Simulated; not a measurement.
# Monte Carlo simulation of the spins in CrO₂

CrO₂ (space group P4₂/mnm, No. 136); a = 4.421 Å and c = 2.917 Å. Classical Heisenberg spins (720 of them), simulated by Monte Carlo with exchange couplings computed with PBEsol with a Hubbard term (U − J = 3.5 eV on Cr, a chosen value on which the result depends).

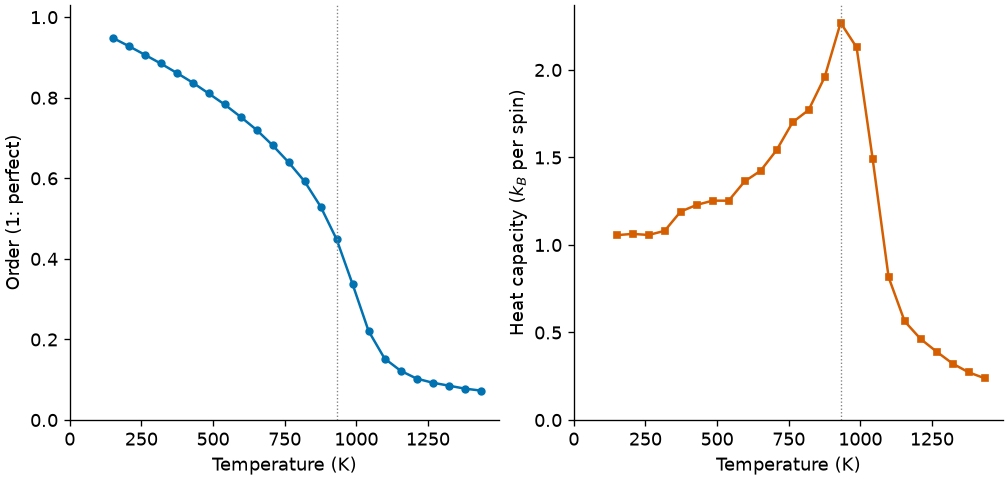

The heat capacity peaks near 933 K, where the ferromagnetic order breaks down. Mean-field theory with the same couplings puts the transition at 1255 K, about 30 % higher, because it leaves out the fluctuations of neighbouring spins. The measured transition lies at 386 K. Above the peak a little order remains because the simulated piece of crystal is finite, and the scatter of the points is statistical. Towards low temperature the heat capacity tends to one k_B per spin, not to zero: the spins are classical vectors. A weak magnetic anisotropy is included.

The run (SCF, exchange couplings and bands, from a saved state, PBEsol+U, spin-polarised, CrO2, 6 atoms, k-mesh 8×8×10, cutoff 420 eV) took 31 min on 4 threads of Arm Neoverse V1, shared host. The earlier runs whose files it reads are not counted.
